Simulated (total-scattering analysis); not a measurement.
# Who sits next to whom in disordered 87SiO₂–13Nd₂O₃ (mol %)?

597 atoms of disordered 87SiO₂–13Nd₂O₃ (mol %) at 2000 K were simulated by classical molecular dynamics, Morse and Coulomb pair potential with partial charges (Pedone, Malavasi, Menziani, Cormack and Segre, J. Phys. Chem. B 110, 11780 (2006)). The density is 3.22 g/cm³. All curves are averages over 8.0 ps. How it was made: 597 atoms placed at random at 3.26 g/cm³, melted at 4000 K for 8 ps, cooled at 100 K/ps.

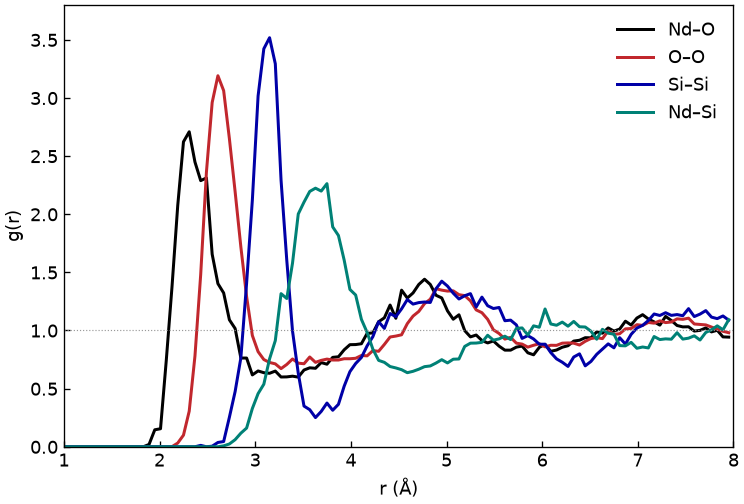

The Nd–O curve has its first peak at 2.29 Å and its first minimum at 3.38 Å. Counting up to there gives 6.33 O atoms around each Nd. Seen from O there are 0.78 Nd: the same bonds, shared out over 8.13 times as many atoms. g(r) doesn't fall to zero there (it stays at 0.60), so the count depends somewhat on where the shell is taken to end. Far out g(r) tends to 1, the average density: there is no long-range order. Si–O and Nd–Nd are left out. Si–Si and Nd–Si pairs mostly aren't bonded: their first peaks are distances between second neighbours. Where g is still large at the end of a shell, the count depends much on where that end is set.

| pair a–b | first peak (Å) | end of the first shell (Å) | g there | b around a | a around b |
| --- | --- | --- | --- | --- | --- |
| Nd–O | 2.29 | 3.38 | 0.60 | 6.33 | 0.78 |
| O–O | 2.63 | 3.28 | 0.71 | 6.35 | 6.35 |
| Si–Si | 3.13 | 3.66 | 0.30 | 3.23 | 3.23 |
| Nd–Si | 3.60 | 4.60 | 0.65 | 6.61 | 2.00 |

Cost of the run (LAMMPS, dynamics of 36627 steps in all, Nd16Si53O130, 597 atoms): 2.9 min of wall time on 1 thread of Intel Xeon Platinum 8259CL at 2.50GHz (Skylake/Cascade Lake), shared host.
